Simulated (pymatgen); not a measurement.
# ScAl seen with X-rays and with neutrons

ScAl, cubic, space group Pm3̄m (No. 221); a = 3.370 Å (computed by DFT). Both patterns were computed from this one structure by kinematic theory, for X-rays of 0.2066 Å and neutrons of 1 Å (nuclear scattering alone). The axis Q = 4π sin θ/λ doesn’t depend on the wavelength, so lines of the same planes stand at the same place.

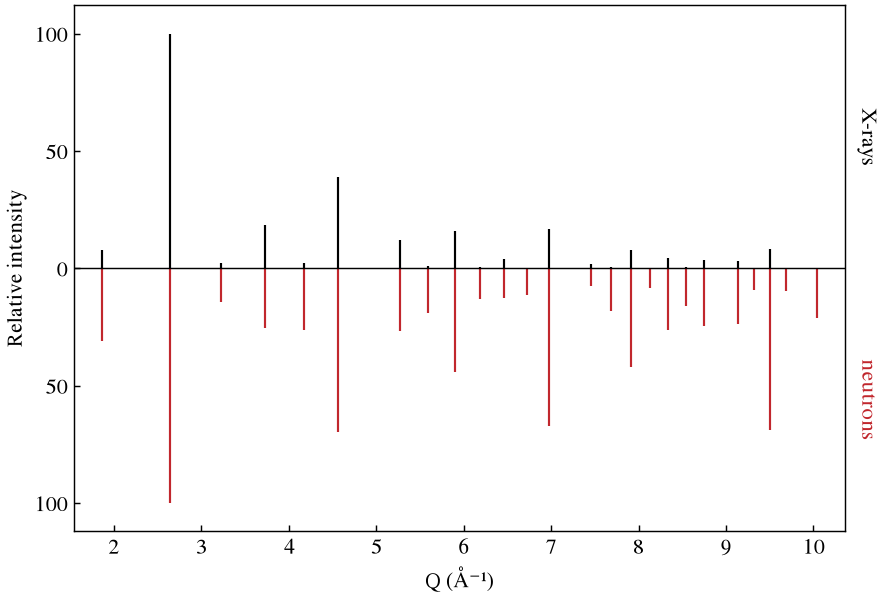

(110), at d = 2.383 Å, is the strongest line with both in the range shown. (431) goes from 8 % with X-rays to 69 % with neutrons. X-rays scatter from electrons, so Sc with 21 of them outweighs Al with 13, and the atoms' scattering falls off towards high Q. Neutrons scatter from nuclei, without such a fall-off, and with scattering lengths that have nothing to do with the number of electrons: 12.3 fm for Sc and 3.4 fm for Al. Both patterns are scaled to their strongest line in the range shown; lines under about 1 % are missing. The run says nothing on whether this crystal structure is the stable one.

Measured cost of the runs behind these results (pymatgen, ScAl), all on 1 thread of Arm Neoverse N1, shared host:

| run | wall time |
| --- | --- |
| X-ray powder pattern | 4.2 s |
| neutron powder pattern | 3.9 s |
